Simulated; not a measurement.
# Bilayer TaSeS: surface electronic structure, part 3 of 5

Wanted: the bands by layer, the work function or ionisation potential, and valence spectra of bilayer TaSeS. Spin–orbit coupling is left out of the bands unless a step names it.

DFT, LDA, plane-wave PAW, default files, scalar-relativistic.

So far, work function, upper face (eV): step 3 (relaxing the atoms) 5.32.

## 4. Bands by layer (continued)

Peaks of A(k,E) at the labelled points: for each region the eleven nearest the zero at most, each over 6 % of that point's highest, and the highest may be left out; weight and spread sum the levels within three half widths or 0.3 eV, so near peaks share levels. Peaks of the spectral function, the first 40 of 84 rows:

| point | weight on | E (eV) | A (1/eV) | weight near the peak | rms spread of levels (eV) |
| --- | --- | --- | --- | --- | --- |
| K | total | -5.24 | 5.263 | 6 | 0.246 |
| K | total | -3.32 | 5.672 | 6 | 0.231 |
| K | total | 1.24 | 5.699 | 5 | 0.216 |
| K | total | 1.74 | 3.295 | 5 | 0.295 |
| K | top | -5.22 | 2.405 | 1.811 | 0.172 |
| K | top | -3.66 | 1.67 | 1.975 | 0.231 |
| K | top | -3.3 | 1.864 | 1.975 | 0.231 |
| K | top | 1.22 | 2.363 | 1.952 | 0.203 |
| K | top | 1.88 | 1.308 | 1.578 | 0.287 |
| K | middle | -5.62 | 2.873 | 2.524 | 0.177 |
| K | middle | -3.28 | 1.949 | 2.089 | 0.244 |
| K | middle | 1.28 | 1.043 | 0.918 | 0.218 |
| K | middle | 1.76 | 0.658 | 0.951 | 0.294 |
| K | bottom | -5.04 | 1.781 | 1.447 | 0.214 |
| K | bottom | -3.42 | 2.025 | 1.932 | 0.208 |
| K | bottom | 1.26 | 2.307 | 2.127 | 0.225 |
| K | bottom | 1.72 | 1.372 | 2.393 | 0.284 |
| Γ | total | -6.76 | 1.692 | 1 | 0 |
| Γ | total | -5.62 | 1.754 | 1 | 0 |
| Γ | total | -3.84 | 6.295 | 4 | 0.042 |
| Γ | total | -3.12 | 2.155 | 1 | 0 |
| Γ | total | -1.5 | 2.024 | 1 | 0 |
| Γ | total | -0.34 | 6.313 | 8 | 0.252 |
| Γ | total | 0.02 | 7.954 | 9 | 0.295 |
| Γ | total | 0.96 | 2.202 | 1 | 0 |
| Γ | top | -6.76 | 0.503 | 0.29 | 0 |
| Γ | top | -5.62 | 0.831 | 0.486 | 0 |
| Γ | top | -3.8 | 2.708 | 1.691 | 0.026 |
| Γ | top | -3.14 | 0.664 | 0.261 | 0 |
| Γ | top | -1.52 | 0.629 | 0.311 | 0 |
| Γ | top | 0.04 | 3.229 | 3.094 | 0.275 |
| Γ | top | 0.94 | 0.651 | 0.723 | 0.293 |
| Γ | middle | -6.76 | 0.646 | 0.39 | 0 |
| Γ | middle | -5.62 | 0.347 | 0.184 | 0 |
| Γ | middle | -3.86 | 1.86 | 1.171 | 0.038 |
| Γ | middle | -3.12 | 0.696 | 0.335 | 0 |
| Γ | middle | -1.5 | 0.687 | 0.335 | 0 |
| Γ | middle | -0.38 | 2.49 | 2.535 | 0.233 |
| Γ | middle | 0 | 1.786 | 2.809 | 0.297 |
| Γ | middle | 0.96 | 0.925 | 0.478 | 0 |

The DOS has structure finer than the step of the table below, so its rows give means over 2 eV, whole bins alone (the curve runs from -16.9 to 3.38 eV). Peaks (eV: height): total -13.0: 8.62, -5.3: 6.05, -3.7: 11.2, 2.4: 6.08; Ta 5d -3.7: 3.71, 0.1: 2.72, 2.1: 4.48, 2.4: 4.87; S 3p -6.0: 1.54, -5.3: 2.27, -3.7: 4.19, -2.2: 1.74; Se 4p -5.4: 1.92, -3.7: 2.78, -2.9: 2.00, -2.2: 2.85; S 3s -13.0: 3.92.

* holds the states left over by the projection beside any projected weight of its own. DOS against E, zero at the Fermi level; means over each step; 7 of 8 lines; values in states/eV/cell:

| E (eV) | total | Ta 5d | S 3p | Se 4p | S 3s | Se 4s | Ta 6s |
| --- | --- | --- | --- | --- | --- | --- | --- |
| -14 | 2.90 | 0.282 | 0.0314 | 0.0432 | 1.01 | 1.25 | 0.267 |
| -12 | 1.07 | 0.0977 | 0.0102 | 0.00816 | 0.547 | 0.380 | 0.0160 |
| -10 | 0 | 0 | 0 | 0 | 0 | 0 | 0 |
| -8 | 0.00269 | 6.6e-4 | 8.9e-4 | 7.3e-4 | 2.6e-5 | 1.8e-5 | 3.5e-4 |
| -6 | 3.00 | 0.660 | 1.10 | 0.879 | 0.0534 | 0.0522 | 0.216 |
| -4 | 5.63 | 1.61 | 2.07 | 1.60 | 0.0852 | 0.0737 | 0.0758 |
| -2 | 3.34 | 0.613 | 0.981 | 1.58 | 0.0330 | 0.0379 | 0.0195 |
| 0 | 2.43 | 1.58 | 0.364 | 0.368 | 0.0149 | 0.0141 | 0.0243 |
| 2 | 3.60 | 2.66 | 0.301 | 0.431 | 0.00952 | 0.00947 | 0.103 |

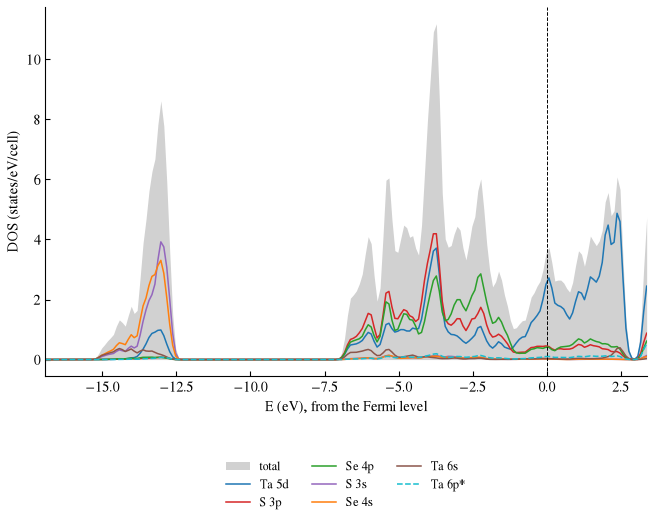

DOS against E.

Sums over each group's atoms; a table of it gives point samples, which can step over narrow peaks. Table of DOS of the group by E, zero at the Fermi level; 7 of 12 lines; values in states/eV:

| E (eV) | layer 2: Ta 5d | other layers: Ta 5d | layer 1: S 3p | other layers: S 3p | other layers: Se 4p | layer 3: Se 4p | layer 1: S 3s |
| --- | --- | --- | --- | --- | --- | --- | --- |
| -15.0 | 6.7e-4 | 4.7e-4 | 0.00165 | 0.00124 | 0.00169 | 0.00203 | 0.0203 |
| -12.5 | 0.0235 | 0.00700 | 0.00331 | 0.00201 | 0.00104 | 0.00221 | 0.216 |
| -10.0 | 0 | 0 | 0 | 0 | 0 | 0 | 0 |
| -7.5 | 0 | 0 | 0 | 0 | 0 | 0 | 0 |
| -5.0 | 0.553 | 0.402 | 1.00 | 0.446 | 0.699 | 0.442 | 0.0439 |
| -2.5 | 0.340 | 0.399 | 0.681 | 0.642 | 1.14 | 1.02 | 0.0254 |
| 0.0 | 1.15 | 1.21 | 0.219 | 0.209 | 0.208 | 0.175 | 0.00915 |
| 2.5 | 1.94 | 1.81 | 0.101 | 0.0799 | 0.145 | 0.142 | 0.00235 |

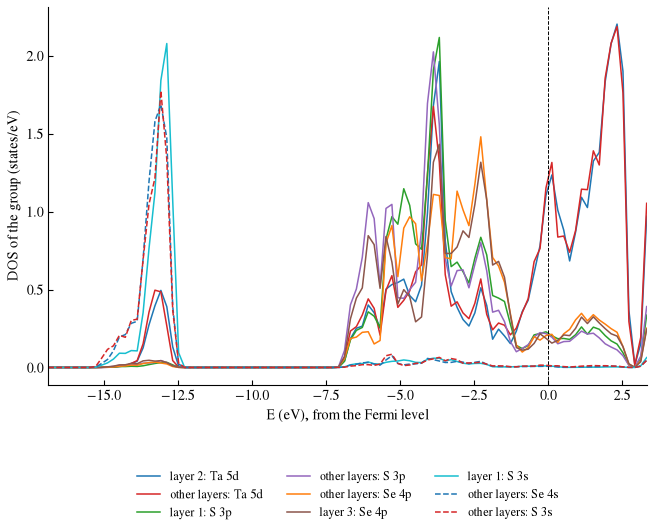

DOS of the group, plotted against E.

This run's widths, added to any smearing of the DOS itself: Gaussian 0.3 eV, Lorentzian 0.1 eV plus 0.03 an eV of depth. Table of intensity by binding energy, zero at the Fermi level; values in % of the maximum within 13 eV:

| binding energy (eV) | 21.2 eV | 60 eV | 1486.7 eV | 8047.8 eV |
| --- | --- | --- | --- | --- |
| -1 | 0.755 | 0.684 | 0.849 | 0.623 |
| 0 | 25.3 | 17.8 | 25.5 | 18.6 |
| 1 | 18.2 | 15.0 | 19.0 | 13.4 |
| 2 | 34.4 | 33.0 | 39.2 | 26.1 |
| 3 | 39.0 | 38.8 | 44.3 | 30.2 |
| 4 | 82.2 | 82.6 | 84.2 | 55.8 |
| 5 | 43.9 | 51.1 | 45.2 | 30.4 |
| 6 | 28.0 | 23.5 | 32.9 | 23.8 |
| 7 | 5.26 | 4.75 | 6.48 | 4.99 |
| 8 | 0.939 | 1.13 | 1.46 | 1.25 |
| 9 | 0.476 | 0.838 | 1.15 | 1.14 |
| 10 | 0.299 | 0.957 | 1.42 | 1.55 |
| 11 | 0.208 | 1.69 | 2.60 | 2.99 |
| 12 | - | 6.47 | 9.59 | 10.9 |
| 13 | - | 56.5 | 88.1 | 103 |
| 14 | - | 13.3 | 30.9 | 43.5 |
| 15 | - | 3.20 | 8.27 | 12.2 |
| 16 | - | 0.960 | 1.95 | 2.61 |

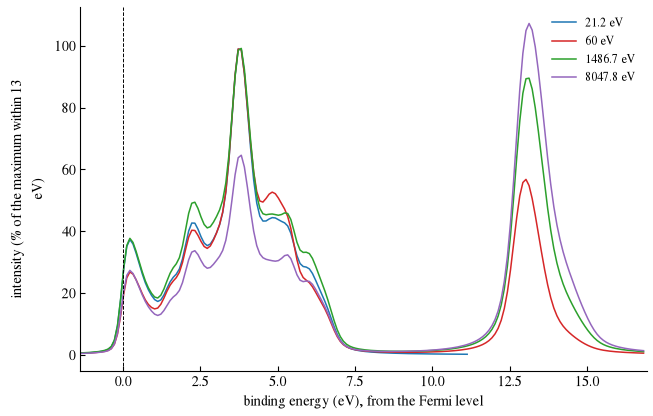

Intensity against binding energy.

Maxima picked by a test of local sharpness, so broad peaks and shoulders can be missing; peaks within 0.45 eV of a curve's cut are left out. Valence peaks, by row:

| photon energy (eV) | binding energy (eV) | height (% of the maximum within 13 eV) | main shell | its share (%) |
| --- | --- | --- | --- | --- |
| 21.2 | 4.85 | 44.45 | Ta 5d | 51.42 |
| 21.2 | 3.75 | 100 | Ta 5d | 61.19 |
| 21.2 | 2.25 | 42.95 | Ta 5d | 44.11 |
| 21.2 | 0.2 | 37.33 | Ta 5d | 85.71 |
| 60 | 13 | 56.91 | S 3s | 84.09 |
| 60 | 4.85 | 52.66 | S 3p | 70.07 |
| 60 | 3.75 | 100 | S 3p | 60.54 |
| 60 | 2.25 | 40.56 | S 3p | 68.42 |
| 60 | 0.25 | 26.88 | Ta 5d | 69.03 |
| 1487 | 13.1 | 89.96 | S 3s | 54.85 |
| 1487 | 5.25 | 46.02 | Ta 5d | 45.77 |
| 1487 | 3.8 | 100 | Ta 5d | 58.18 |
| 1487 | 2.3 | 49.64 | Se 4p | 40.84 |
| 1487 | 0.25 | 37.71 | Ta 5d | 82 |
| 8048 | 13.1 | 107.2 | Se 4s | 54.86 |
| 8048 | 5.3 | 32.45 | Ta 5d | 47.04 |
| 8048 | 3.8 | 65 | Ta 5d | 64.91 |
| 8048 | 2.3 | 33.83 | Se 4p | 44.09 |
| 8048 | 0.2 | 27.34 | Ta 5d | 84.1 |

From the Fermi level. Planar mean, electrostatic potential against z:

| z (Å) | planar mean, electrostatic potential (eV) |
| --- | --- |
| 0.0 | 5.15 |
| 2.5 | 4.97 |
| 5.0 | 4.97 |
| 7.5 | -2.91 |
| 10.0 | -12.4 |
| 12.5 | 2.28 |
| 15.0 | -14.6 |
| 17.5 | 2.52 |
| 20.0 | 5.32 |
| 22.5 | 5.32 |

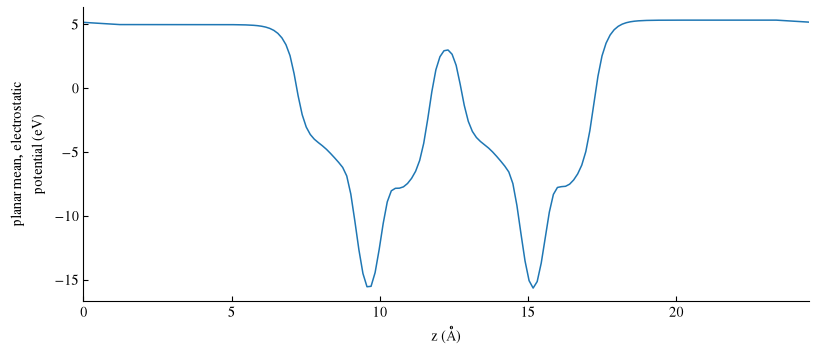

Planar mean, electrostatic potential, plotted against z.

The intensity has structure finer than the step of the table below, so its rows give means over 2 eV, whole bins alone (the curve runs from -16.9 to 1.38 eV). Peaks (eV: height): S K-beta -3.8: 99.8; S K-beta, E along x -3.8: 103; S K-beta, E along y -3.8: 103; S K-beta, E along z -3.8: 93.1; S L2,3 -13.0: 99.8.

Shapes are the site's partial DOS without matrix elements, which overweights lines from ligand s bands. Intensity against emission energy less the core level's binding energy, zero at the Fermi level; means over each step; 7 of 11 lines; values in % of the unpolarised maximum:

| emission energy less the core level's binding energy (eV) | S K-beta | S K-beta, E along x | S K-beta, E along y | S K-beta, E along z | S L2,3 | Ta L-beta5 | Se K-beta valence |
| --- | --- | --- | --- | --- | --- | --- | --- |
| -14 | 1.47 | 1.20 | 1.20 | 2.00 | 41.1 | 19.6 | 4.09 |
| -12 | 1.29 | 1.09 | 1.09 | 1.68 | 25.6 | 22.6 | 5.10 |
| -10 | 1.57 | 1.58 | 1.58 | 1.55 | 1.18 | 25.4 | 7.98 |
| -8 | 5.65 | 5.86 | 5.86 | 5.24 | 0.490 | 40.8 | 19.8 |
| -6 | 43.9 | 45.3 | 45.3 | 41.0 | 2.52 | 72.7 | 56.8 |
| -4 | 79.9 | 81.1 | 81.1 | 77.5 | 3.97 | 97.4 | 92.3 |
| -2 | 43.4 | 40.6 | 40.6 | 49.0 | 1.73 | 86.3 | 83.2 |
| 0 | 11.1 | 9.21 | 9.21 | 14.3 | 0.528 | 59.8 | 32.6 |

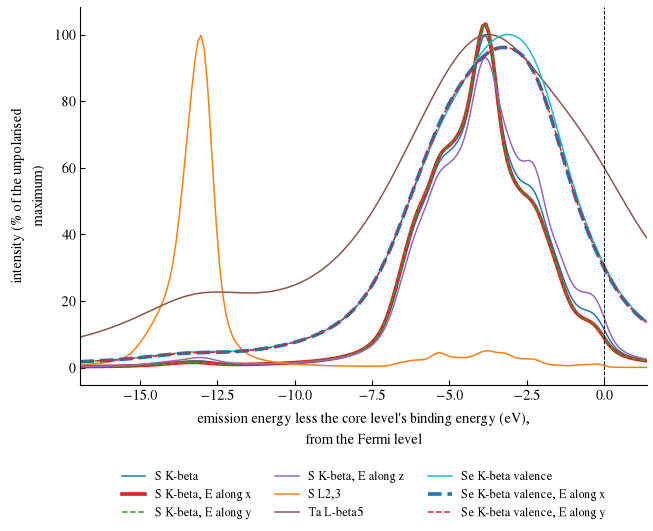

Intensity against emission energy less the core level's binding energy.

Sums over each group's atoms; left-over states aren't shared out by site. Site centres, by row:

| group | element | shell | occupied states | centre of occupied part (eV) | centre up to the window's top (eV) |
| --- | --- | --- | --- | --- | --- |
| layer 1 | S | 3s | 1.744 | -12.19 | -12.01 |
| layer 1 | S | 3p | 4.368 | -3.803 | -3.16 |
| layer 2 | Ta | 6s | 0.6188 | -9.286 | -7.422 |
| layer 2 | Ta | 5d | 3.902 | -4.292 | -1.342 |
| layer 3 | Se | 4s | 1.809 | -12.52 | -12.31 |
| layer 3 | Se | 4p | 4.256 | -3.774 | -3.058 |
| other layers | S | 3s | 1.74 | -12.37 | -12.11 |
| other layers | S | 3p | 4.378 | -4.132 | -3.503 |
| other layers | Ta | 6s | 0.6177 | -9.326 | -7.547 |
| other layers | Ta | 5d | 3.918 | -4.271 | -1.336 |
| other layers | Se | 4s | 1.811 | -12.47 | -12.28 |
| other layers | Se | 4p | 4.281 | -3.532 | -2.8 |

Recipe: projected DOS times atomic cross section and asymmetry factor (unpolarised light, 60° from the beam), occupied states only, Fermi edge at 300 K, a Lorentzian width of 0.1 eV growing by 0.03 eV per eV of binding energy, and a resolution of 0.3 eV. Each atom is damped by exp[−depth/(λ cos θ)], θ = 75° from the normal, λ from the universal curve. The files freeze Ta 4f, so the spectra stop above those lines. Curves are cut 10 eV under the photon energy, above any shell that the free atom's threshold puts out of reach, or at the lower edge of the window: 11.2 eV at 21.2 eV, 16.9 eV at 60 eV, 16.9 eV at 1486.7 eV and 16.9 eV at 8047.8 eV. A star in tables and legends marks shells that hold the states left over by the projection (1.0 % of the filled ones), a stand-in for orbitals that the files don't project on. Matrix elements of the solid and inelastic losses aren't modelled, nor non-dipole terms, which matter above 3 keV.

Share of each shell in the spectrum's area (%), by photon energy:

| shell | 21.2 eV | 60 eV | 1486.7 eV | 8047.8 eV |
| --- | --- | --- | --- | --- |
| S 3s | 0.0 | 21.4 | 18.7 | 16.4 |
| S 3p | 27.4 | 47.7 | 11.6 | 2.1 |
| Ta 6s | 0.0 | 0.1 | 1.2 | 3.9 |
| Ta 5d | 56.8 | 29.2 | 38.7 | 32.9 |
| Se 4s | 0.0 | 0.7 | 12.0 | 29.4 |
| Se 4p | 15.6 | 0.7 | 17.7 | 14.9 |

Cross sections used, in Mb an electron:

| shell | 21.2 eV | 60 eV | 1486.7 eV | 8047.8 eV |
| --- | --- | --- | --- | --- |
| S 3s | - | 0.19 | 9.8e-4 | 1.5e-5 |
| S 3p | 1.1 | 0.18 | 2.5e-4 | 8.4e-7 |
| Ta 6s | 0.025 | 0.013 | 2.3e-4 | 1.1e-5 |
| Ta 5d | 5.2 | 0.43 | 0.0012 | 1.6e-5 |
| Se 4s | - | 0.091 | 0.0011 | 3.3e-5 |
| Se 4p | 2.0 | 0.044 | 6.9e-4 | 7.5e-6 |

Regions along c: top from 14.4 to 20.6 Å, middle from 10.3 to 14.4 Å, bottom from 4.0 to 10.3 Å.

States with weight above 0.08 nearest the zero at K of the zone, within the window kept, -6.8 to 2.5 eV (levels that the program groups as degenerate share a row):

| E (eV) | weight, total | weight, top | weight, middle | weight, bottom |
| --- | --- | --- | --- | --- |
| -3.44 | 1.00 | 0.13 | 0.19 | 0.68 |
| -3.31 | 1.00 | 0.25 | 0.40 | 0.35 |
| -3.27 | 1.00 | 0.55 | 0.32 | 0.13 |
| -3.07 | 1.00 | 0.25 | 0.52 | 0.22 |
| 1.13 | 1.00 | 0.29 | 0.18 | 0.53 |
| 1.17 | 1.00 | 0.61 | 0.14 | 0.25 |
| 1.30 | 1.00 | 0.49 | 0.19 | 0.32 |
| 1.34 | 1.00 | 0.25 | 0.20 | 0.54 |
| 1.74 | 1.00 | 0.32 | 0.20 | 0.48 |
| 1.95 | 1.00 | 0.52 | 0.21 | 0.27 |

States with weight above 0.08 nearest the zero at Γ of the zone, within the window kept, -6.8 to 2.5 eV (levels that the program groups as degenerate share a row):

| E (eV) | weight, total | weight, top | weight, middle | weight, bottom |
| --- | --- | --- | --- | --- |
| -3.89 | 2.00 | 0.18 | 0.81 | 1.00 |
| -3.80 | 2.00 | 1.51 | 0.35 | 0.14 |
| -3.11 | 1.00 | 0.26 | 0.34 | 0.40 |
| -1.52 | 1.00 | 0.31 | 0.34 | 0.35 |
| -0.55 | 2.00 | 0.42 | 0.92 | 0.66 |
| -0.33 | 2.00 | 0.47 | 0.92 | 0.60 |
| 0.02 | 2.00 | 0.78 | 0.34 | 0.87 |
| 0.05 | 2.00 | 0.95 | 0.35 | 0.69 |
| 0.36 | 1.00 | 0.47 | 0.27 | 0.26 |
| 0.97 | 1.00 | 0.26 | 0.48 | 0.27 |

States with weight above 0.08 nearest the zero at M of the zone, within the window kept, -6.8 to 2.5 eV (levels that the program groups as degenerate share a row):

| E (eV) | weight, total | weight, top | weight, middle | weight, bottom |
| --- | --- | --- | --- | --- |
| -3.96 | 1.00 | 0.22 | 0.63 | 0.14 |
| -3.74 | 1.00 | 0.59 | 0.27 | 0.13 |
| -3.19 | 1.00 | 0.28 | 0.25 | 0.46 |
| -2.22 | 1.00 | 0.28 | 0.32 | 0.41 |
| -1.97 | 1.00 | 0.23 | 0.38 | 0.40 |
| -1.59 | 1.00 | 0.22 | 0.44 | 0.34 |
| -1.07 | 1.00 | 0.47 | 0.22 | 0.31 |
| -0.85 | 1.00 | 0.33 | 0.43 | 0.24 |
| 2.17 | 1.00 | 0.01 | 0.08 | 0.91 |
| 2.18 | 1.00 | 0.95 | 0.04 | 0.01 |

The largest force component on a free atom is 0.129 eV/Å. The relaxation held a dispersion term that this run leaves out, so the two needn't agree; the term doesn't enter the levels. At the Fermi level the DOS is 3.62 states/eV a cell, and on the broadened curves Ta 5d holds 71 % of the total there.

Cost of the run (SCF, states at listed k-points, fields at the nuclei and DOS, LDA, TaSeS, 6 atoms, k-mesh 12×12×1, cutoff 420 eV): 15 s of wall time on 4 threads of Intel Xeon Platinum 8375C at 2.90GHz (Ice Lake), shared host.

[end of part 3 of 5]

[Hosts, paths, dates, database ids (printed as entryN), source tags and the programs' standing remarks are cut or masked in the printed files.]

[Maps of the electrostatic potential energy from the program leave out the sawtooth potential of an applied field or a dipole correction, so their vacuum need not be flat; work functions include it.]
